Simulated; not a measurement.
# Relaxation around Ca on the Li site in LiF

Ca on the Li site in LiF, a crystal with space group Fm3̄m: charge state +1, in a supercell of 54 atoms. The atoms were relaxed with PBEsol.

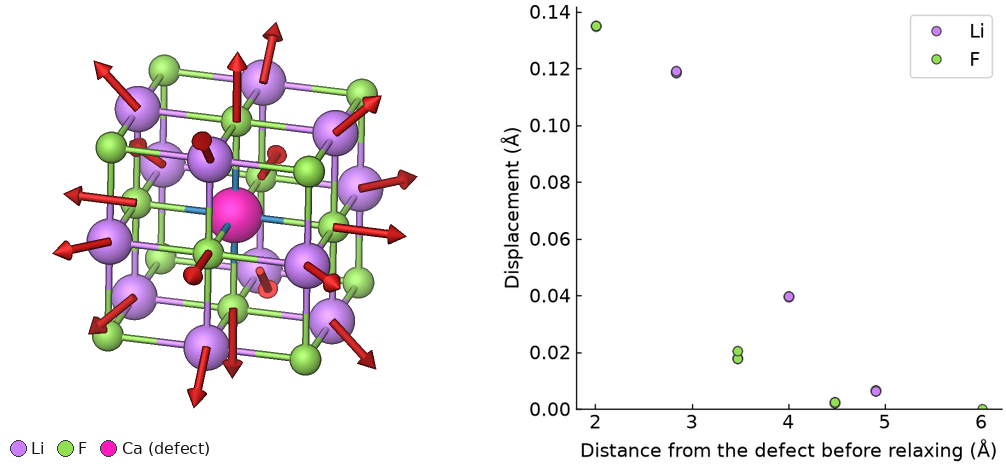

Left: the surroundings of the defect before relaxing, with arrows 11 times as long as the displacements. Right: how far each other atom moves.

The nearest neighbours of the Ca atom are six F. Their distance from it grows from 2.00 to 2.14 Å on average. The largest displacement of another atom is 0.14 Å; beyond 4.2 Å, half the shortest distance between a defect and its periodic image, no atom moves by more than 0.01 Å.

Measured cost: 14 s on 4 threads of Arm Neoverse V2, shared host (relaxation of atoms, PBEsol, Li26CaF27, 54 atoms, charge +1, k-mesh 1×1×1, cutoff 420 eV).
